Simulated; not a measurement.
## Single-point calculation of SnPd$_{3}$

SnPd$_{3}$ (Pm-3m, 4 atoms in the cell), computed with DFT, PBEsol, plane waves, PAW, no spin polarisation.

The structure derives from an entry of the Crystallography Open Database.

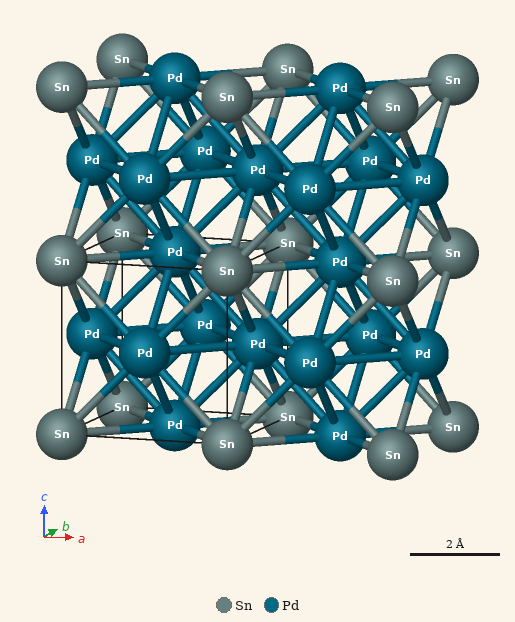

Fig. 1: The input geometry (ball-and-stick view of the cell of the calculation, repeated 2 × 1 × 2, seen slightly off an axis). An atom can appear more than once, as a periodic image.

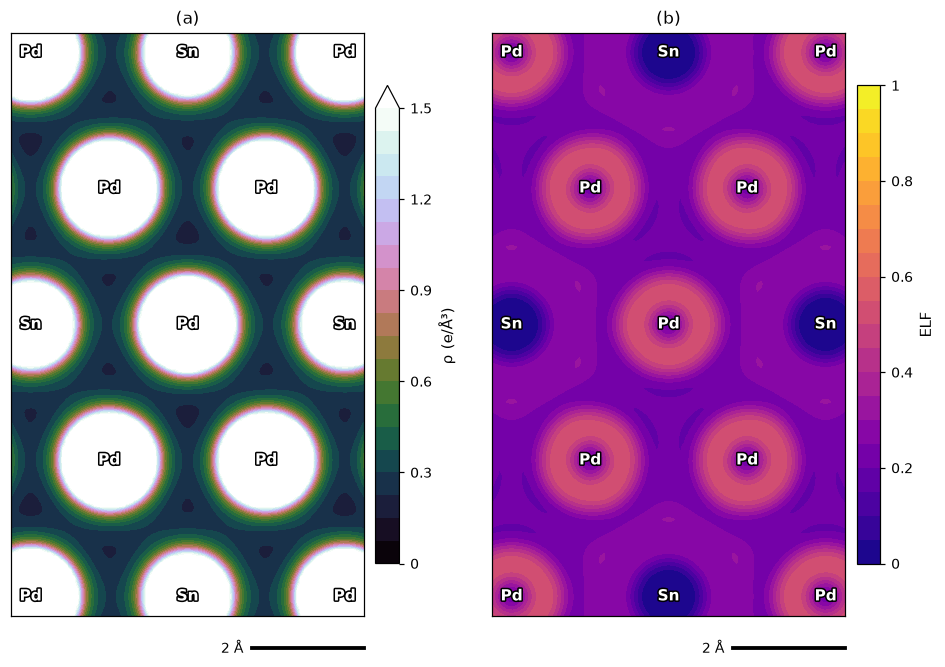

Fig. 2: (a) valence pseudo-density; (b) electron localisation function on the (111) plane of the conventional cell. The section cuts through Sn and Pd sites. Sn–Pd (2.81 Å): ρ at the midpoint is about 0.29 e/Å³; the ELF is about 0.25 at the midpoint. Pd–Pd (2.81 Å): the density is about 0.28 e/Å³ at the midpoint; the ELF is about 0.20 at the midpoint. Away from the nuclei the density in this plane falls to 0.21 e/Å³ at its lowest. The strong features right at Pd lie inside the PAW spheres (semicore, d or f shells) and say nothing about bonding. In a PAW calculation such maps are meaningful between the atoms, not at the nuclei.

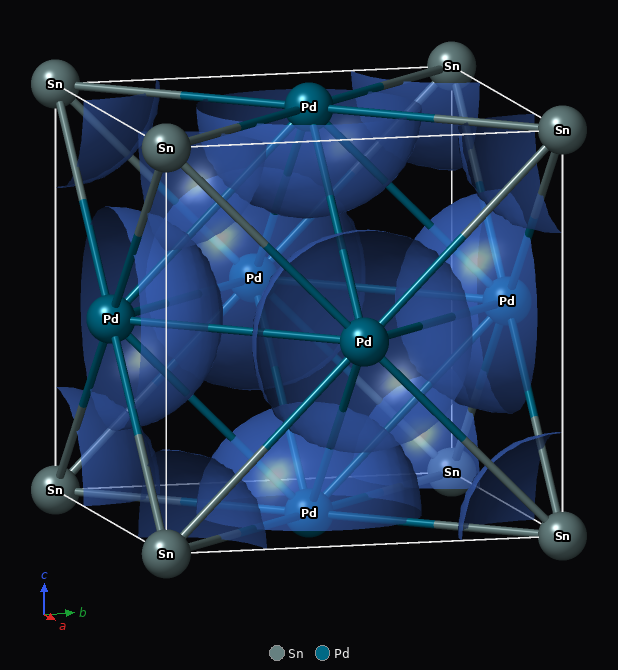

Fig. 3: Isosurface of the valence charge density (pseudo) at 0.5 e/Å³ (blue), seen slightly off an axis. Sticks mark near contacts. The outline is the cell set on symmetry axes. At this value the density breaks into separate islands; it holds about 85 % of the electrons treated as valence (semicore included). It is pinched off along the Sn–Pd (2.81 Å) and Pd–Pd (2.81 Å) contacts. On the grid the lowest density along these lines, outside the cores, is 0.29 e/Å³ (Sn–Pd, 2.81 Å) and 0.28 e/Å³ (Pd–Pd, 2.81 Å).

The input that produced these results follows, with the program's output.

**The input**
```yaml
crystal:
  lattice:
    - [3.9669993209, 0.0, 0.0]
    - [0.0, 3.9669993209, 0.0]
    - [0.0, 0.0, 3.9669993209]
  atoms:
    - { symbol: Sn, position: [0.0, 0.0, 0.0] }
    - { symbol: Pd, position: [0.5, 0.5, 0.0] }
    - { symbol: Pd, position: [0.0, 0.5, 0.5] }
    - { symbol: Pd, position: [0.5, 0.0, 0.5] }
basis:
  ecutwfc: 420
  ecutrho_ratio: 4
kpoints:
  mp_grid: { grid: [8, 8, 8] }
hamiltonian:
  xc: pbesol
scf:
  occupations: { method: gaussian, width: 0.001 }
output:
  forces: true
  stress: true
  write_density: true
  write_potential: true
  elf: true
  volumetric_format: npy
accuracy: medium
```

Run as:
```bash
dft run input.yaml --threads 4 --pin off --max-ram 9216MiB --backend cpu --events-out ev --progress --plain --runs-dir out
```

**What the program printed**
```
Engine: dft, aarch64-unknown-linux-gnu
Pseudopotentials: kind: paw
Pseudopotential: Sn, paw, valence charge 14, recommended cutoff 420 eV (normal), Sn.paw
Pseudopotential: Pd, paw, valence charge 18, recommended cutoff 420 eV (normal), Pd.paw
Functional definition: PBEsol
  exchange = pbesol_x
  correlation = pbesol_c
Crystal: 4 atoms, lattice volume = 62.429 Å³
Basis set: ecut = 420 eV, 1213 PW (Γ), exchange–correlation on 54×54×54 points (8 copies of the dense FFT grid, shifted against one another)
Bands: 41, of which v1, the nominal top of the filled ones, is band 34 counted from 1 (33 counted from 0)
Symmetry: 48 space group operations
Space group: Pm-3m (ITA 221), of the structure as read, at distance tolerance 4.0e-5 Å
k-points: 35 of 512
Non-local potential: Sn, projectors of the file, l = 0: 2, l = 1: 2, l = 2: 2, l = 3: 2
Non-local potential: Pd, projectors of the file, l = 0: 2, l = 1: 2, l = 2: 2, l = 3: 1
PAW form: soft (Blöchl's): semilocal exchange-correlation on the pseudo side does not see the compensation charge
PAW frozen core: Sn, regenerated for the run's functional, and the local potential with it (the file was generated under x = pbe(κ = 0.804, μ = 0.2195149727645171), c = pbe(β = 0.06672455060314922))
PAW frozen core: Pd, regenerated for the run's functional, and the local potential with it (the file was generated under x = pbe(κ = 0.804, μ = 0.2195149727645171), c = pbe(β = 0.06672455060314922))
PAW one-centre angular grid: Sn, 590 points (default); XC on 64 Gauss nodes
PAW one-centre angular grid: Pd, 590 points (default); XC on 64 Gauss nodes
Initial density: superposition of atomic densities (neutral atoms: chi_scale 0, normalization atom), corrected by the library's trained network
Initial wavefunctions: pseudopotential atomic-orbital guess
Functional: x = pbesol(κ = 0.804, μ = 0.12345679012345678), c = pbesol(β = 0.046)
SCF iter   1: F=—  HF=-26671.904323 eV  |F-HF|=—  |Δ(HF+E_count)|=         —  Δρ=1.04e-2  dr2=6.09e-2  ethr=1.77e-3  ⟨swp⟩=6.5  Hψ=5752  notcnv=0
preconditioner: auto → Resta (q_TF=auto, 2.767 Å⁻¹)  ε∞=6.9  [insulator: Δε(μ)=0.055 eV  Ē_g=12.854 eV  σ=0.001 eV  W_gap=0.83  n_scr=26 (ndim 8)  ℏωp=31.2 eV  f_vac=0.000  D(μ)=9.48/eV (n_scr^D=146)  ε∞_Penn≈6.9]
SCF iter   2: F=—  HF=-26671.890618 eV  |F-HF|=—  |Δ(HF+E_count)|=   1.37e-2  Δρ=3.67e-3  dr2=7.22e-3  ethr=8.96e-5  ⟨swp⟩=2.7  Hψ=2536  notcnv=0  defer=66
SCF iter   3: F=—  HF=-26671.888826 eV  |F-HF|=—  |Δ(HF+E_count)|=   1.79e-3  Δρ=7.69e-4  dr2=1.99e-4  ethr=1.06e-5  ⟨swp⟩=2.0  Hψ=2053  notcnv=0  defer=66
SCF iter   4: F=—  HF=-26671.888773 eV  |F-HF|=—  |Δ(HF+E_count)|=   5.36e-5  Δρ=9.00e-5  dr2=3.14e-6  ethr=2.93e-7  ⟨swp⟩=2.1  Hψ=2127  notcnv=0  defer=66
SCF iter   5: F=—  HF=-26671.888778 eV  |F-HF|=—  |Δ(HF+E_count)|=   5.85e-6  Δρ=1.47e-5  dr2=9.68e-8  ethr=4.62e-9  ⟨swp⟩=2.7  Hψ=2408  notcnv=0  defer=66
SCF iter   6: F=-26671.888778 eV  HF=-26671.888778 eV  |F-HF|=7.73e-9  |Δ(HF+E_count)|=   2.86e-8  Δρ=3.85e-6  dr2=1.03e-8  ethr=1.42e-10  ⟨swp⟩=10.5  Hψ=9285  notcnv=0
SCF 1 converged in 6 iterations: F = -26671.888778 eV  dr2 = 1.03e-8
  greatest PAW one-centre occupation: 0.999 electrons in one spin orbital (limit 2), on the Pd atom at site 3 (counted from 0), in its partial waves of l = 0
SCF converged after 6 iterations
Free energy (F): -26671.888778 eV
Harris-Foulkes:  -26671.888778 eV  (|F-HF|=7.73e-9)
Internal energy: -26671.888774 eV  (E = F + TS)
E sigma→0 (E₀):  -26671.888776 eV
Entropy (-TS):   -0.000005 eV (-0.001 meV/atom)
Fermi energy:    19.089566 eV
--- Per-component energies (eV) ---
  E_band       = -422.935120
  E_kinetic    = 1735.203368
  E_local      = -6017.341850  (includes V_loc(G=0)·N_el)
  E_nonlocal   = 629.030362
  E_hartree    = 2657.803553
  E_xc         = -884.397555
  E_vxc        = -733.615699  (∫ρ·V_xc dr)
  E_paw        = -15124.965545  (= ΣΔE_a)
  E_vpaw       = -1351.817547  (= ΣTr[D̂ρ^β])
  E_aug_tail   = 0.000629  (compensation charges beyond the density's cutoff)
  E_ewald      = -9668.414148
  E_core_change = 1.192412  (= ΣΔE_core)
  E_smearing   = -0.000005  (= −TS)
  E_closure    = 0.000000  (closes the sum)
  Σ components = -26671.888778   (vs F -26671.888778, Δ=0.00e0)
--- Forces (eV/Å), atoms counted from 1 ---
  atom   1  Sn    -0.00000000     0.00000000     0.00000000
  atom   2  Pd     0.00000000    -0.00000000     0.00000000
  atom   3  Pd     0.00000000     0.00000000     0.00000000
  atom   4  Pd     0.00000000    -0.00000000     0.00000000
  max |Σ_I F_I| component: 1.41e-28 eV/Å
--- Stress (GPa, compression-positive) ---
        1.017582       0.000000       0.000000
        0.000000       1.017582       0.000000
        0.000000       0.000000       1.017582
  P = ⅓ Tr σ = 1.0176 GPa (10.176 kbar)
--- Band table (eV; the first three rows and the last of 35) ---
  k-point 0: bands = ["-65.0097", "-64.9668", "-64.9668", "-30.8773", "-30.8773", "-30.8773", "-30.7839", "-30.7839", "-30.7839", "-30.5913", "-30.5913", "-30.5913", "-2.1917", "-2.1917", "-2.1736", "-2.1736", "-2.1736", "8.6296", "13.6311", "14.5881", "14.5881", "14.6270", "14.6270", "14.6270", "16.9745", "16.9745", "16.9745", "18.0998", "18.0998", "18.6141", "18.8590", "18.8590", "18.8590", "19.0867", "19.0867", "19.0867", "23.3238", "26.6535", "26.6535", "28.2649", "28.2649"]
  k-point 1: bands = ["-65.0082", "-64.9682", "-64.9668", "-30.8728", "-30.8728", "-30.8708", "-30.7853", "-30.7853", "-30.7843", "-30.5987", "-30.5945", "-30.5945", "-2.1898", "-2.1853", "-2.1733", "-2.1720", "-2.1720", "8.7853", "13.7357", "14.4716", "14.6603", "14.6603", "14.6646", "14.7106", "16.7410", "16.7410", "16.9130", "17.7919", "18.0941", "18.4127", "18.4236", "18.4236", "18.5010", "19.0870", "19.8408", "19.8408", "23.7397", "26.6378", "26.7358", "28.2032", "28.2032"]
  k-point 2: bands = ["-65.0042", "-64.9722", "-64.9667", "-30.8607", "-30.8607", "-30.8535", "-30.7897", "-30.7897", "-30.7853", "-30.6183", "-30.6025", "-30.6025", "-2.1853", "-2.1724", "-2.1698", "-2.1680", "-2.1680", "9.2310", "13.8471", "14.1846", "14.7282", "14.7282", "14.7643", "15.0532", "16.3974", "16.3974", "16.7566", "17.0024", "17.9153", "17.9153", "17.9161", "18.0147", "18.2420", "19.0878", "21.0354", "21.0354", "23.7867", "26.5958", "27.2186", "27.4548", "27.4548"]
  k-point 34: bands = ["-64.9809", "-64.9809", "-64.9809", "-30.9031", "-30.9031", "-30.9031", "-30.8464", "-30.7038", "-30.7038", "-30.7038", "-30.5540", "-30.5540", "-2.1883", "-2.1883", "-2.1883", "-2.1298", "-2.1298", "10.5599", "14.4491", "14.4491", "14.4491", "15.9619", "15.9619", "15.9619", "16.5020", "16.5020", "16.5020", "17.1302", "17.1302", "17.1302", "17.3586", "17.3586", "18.7318", "18.7318", "18.7318", "19.6666", "20.0703", "24.0049", "24.0049", "24.0049", "32.8819"]
```

**File rho_z.tsv**
```
# z_ang	rho[e/angstrom^3]
# format = dft-planar-average/11
# lattice	3.966999321	0.000000000	0.000000000
# lattice	0.000000000	3.966999321	0.000000000
# lattice	0.000000000	0.000000000	3.966999321
# sites	4
# site	50	0.000000000	0.000000000	0.000000000
# site	46	1.983499660	1.983499660	0.000000000
# site	46	0.000000000	1.983499660	1.983499660
# site	46	1.983499660	0.000000000	1.983499660
0.000000	1.917355e0
0.146926	1.789927e0
0.293852	1.459745e0
0.440778	1.049004e0
0.587704	6.861689e-1
0.734630	4.525577e-1
0.881555	3.506357e-1
1.028481	3.417098e-1
1.175407	4.193870e-1
1.322333	6.358520e-1
1.469259	1.021871e0
1.616185	1.494270e0
1.763111	1.905539e0
1.910037	2.139360e0
2.056963	2.139360e0
2.203889	1.905539e0
2.350814	1.494270e0
2.497740	1.021871e0
2.644666	6.358520e-1
2.791592	4.193870e-1
2.938518	3.417098e-1
3.085444	3.506357e-1
3.232370	4.525577e-1
3.379296	6.861689e-1
3.526222	1.049004e0
3.673148	1.459745e0
3.820073	1.789927e0
```

**File v_z.tsv**
```
# z_ang	v_es[eV]	v_tot[eV]
# format = dft-planar-average/11
# xc	pbesol
# density_cutoff_ev	1680
# datasets	Sn=:simpson_from_first_knot:soft:shift=-491537	Pd=:simpson_from_first_knot:soft:shift=-946360
# lattice	3.966999321	0.000000000	0.000000000
# lattice	0.000000000	3.966999321	0.000000000
# lattice	0.000000000	0.000000000	3.966999321
# sites	4
# site	50	0.000000000	0.000000000	0.000000000
# site	46	1.983499660	1.983499660	0.000000000
# site	46	0.000000000	1.983499660	1.983499660
# site	46	1.983499660	0.000000000	1.983499660
0.000000	9.836704e0	-5.311766e0
0.146926	9.979686e0	-4.944280e0
0.293852	1.043118e1	-3.872909e0
0.440778	1.128074e1	-2.146566e0
0.587704	1.265146e1	1.684100e-1
0.734630	1.450004e1	2.839085e0
0.881555	1.629599e1	5.139153e0
1.028481	1.707641e1	5.962838e0
1.175407	1.612511e1	4.611696e0
1.322333	1.383707e1	1.638594e0
1.469259	1.102989e1	-1.934431e0
1.616185	8.195618e0	-5.466132e0
1.763111	5.771425e0	-8.414001e0
1.910037	4.330730e0	-1.013438e1
2.056963	4.330730e0	-1.013438e1
2.203889	5.771425e0	-8.414001e0
2.350814	8.195618e0	-5.466132e0
2.497740	1.102989e1	-1.934431e0
2.644666	1.383707e1	1.638594e0
2.791592	1.612511e1	4.611696e0
2.938518	1.707641e1	5.962838e0
3.085444	1.629599e1	5.139153e0
3.232370	1.450004e1	2.839085e0
3.379296	1.265146e1	1.684100e-1
3.526222	1.128074e1	-2.146566e0
3.673148	1.043118e1	-3.872909e0
3.820073	9.979686e0	-4.944280e0
```

**Results in brief**

- outcome: converged
- space group (tolerance 0.01 Å): Pm-3m (221)
- electrons treated: 68
- free energy: −26671.8888 eV
- Fermi energy: 19.090 eV
- pressure: 1.02 GPa
- largest force (length of the vector): under 0.001 eV/Å
- hardware: 4 threads of Arm Neoverse V1, 24 GiB of memory available, shared host
- wall time: 2.1 s (CPU time 7.6 s)
- peak memory: 0.41 GiB

**Notes**

Settings chosen away from the usual ones: scf.occupations.method = "gaussian", scf.occupations.width = 0.001, accuracy = "medium".
